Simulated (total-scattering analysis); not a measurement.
# Liquid Fe₄₉Ni₃₀Cr₂₂: structure factor

Liquid Fe₄₉Ni₃₀Cr₂₂ at 2120 K, in a periodic box of 600 atoms; classical molecular dynamics, 2NN MEAM potential (Wang, Kwon, Kim and Lee, npj Comput. Mater. 9, 60 (2023)). The density is 6.87 g/cm³. All curves are averages over 8.0 ps. How it was made: 600 atoms placed at random at 7.1 g/cm³, melted at 2940 K for 8 ps, cooled at 200 K/ps. Whether it lies above its melting point isn't tested.

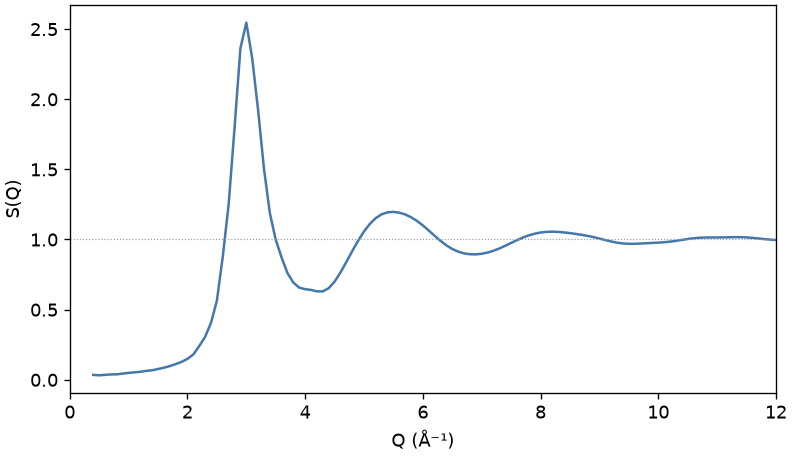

The highest peak, about 2.5, stands at 2.99 Å⁻¹. The neutron curve nearly falls on the X-ray one that is drawn, although some pairs have other weights for each. The nearest neighbours lie 2.47 Å apart, so the product of peak position and distance is 7.4. For close-packed liquid metals it lies between 7.3 and 7.8. Another peak follows at 5.5 Å⁻¹.

Run time: 2.3 min on 1 thread of Arm Neoverse V1, shared host (LAMMPS, dynamics of 13624 steps in all, Cr43Fe98Ni59, 600 atoms).
